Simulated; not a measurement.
# Spin waves in RbMnF₃

RbMnF₃ in the cubic space group Pm3̄m, a = 4.232 Å. Magnons computed with PBEsol with a Hubbard term (U − J = 4.0 eV on Mn, a chosen value on which the result depends), from exchange couplings between the atomic moments.

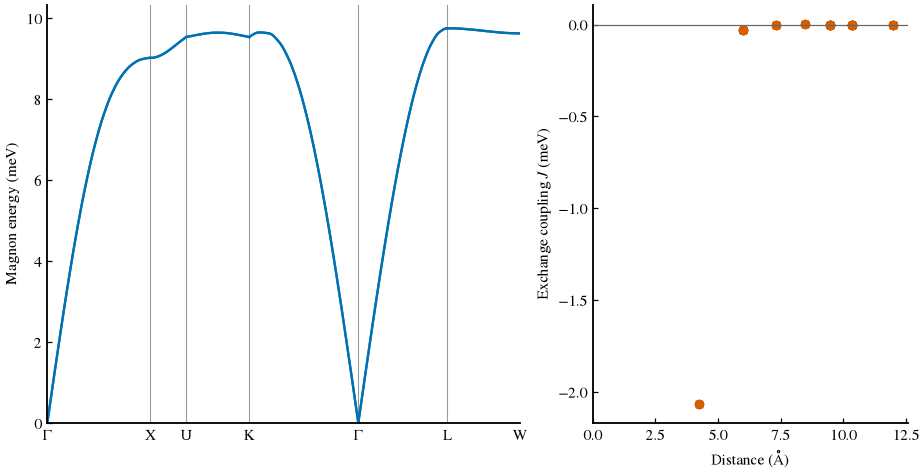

The order computed is antiferromagnetic, with moments of 4.21 μB on Mn. It is the lowest of the few orders that were tried for this material, which needn't be the order found in nature. Two branches, one for each magnetic atom of the cell and coinciding, reach up to 9.8 meV, at L. From Γ towards X the energy starts out roughly in proportion to the wavevector, as it should in an antiferromagnet. The right-hand panel shows the strongest couplings. The largest, −2.1 meV between Mn atoms 4.23 Å apart, favours antiparallel moments. Energies are minus the sum of J e·e′ over all pairs, each counted twice, with unit vectors e. The energy of a magnon is set by couplings divided by the moment that turns. Here that is 5.0 μB an atom, more than the 4.2 μB inside the region counted as the atom: part of the spin density lies outside it. The path runs in the Brillouin zone of the magnetic cell, which is smaller than that of the crystal. Spin–orbit coupling, which would open a small gap at Γ, is left out.

Cost of the run (SCF, exchange couplings and bands, from a saved state, PBEsol+U, spin-polarised, RbMnF3, 10 atoms, k-mesh 3×6×6, cutoff 420 eV): 46 s of wall time on 4 threads of Intel Xeon Platinum 8488C (Sapphire Rapids), shared host. The earlier runs whose files it reads are not counted.
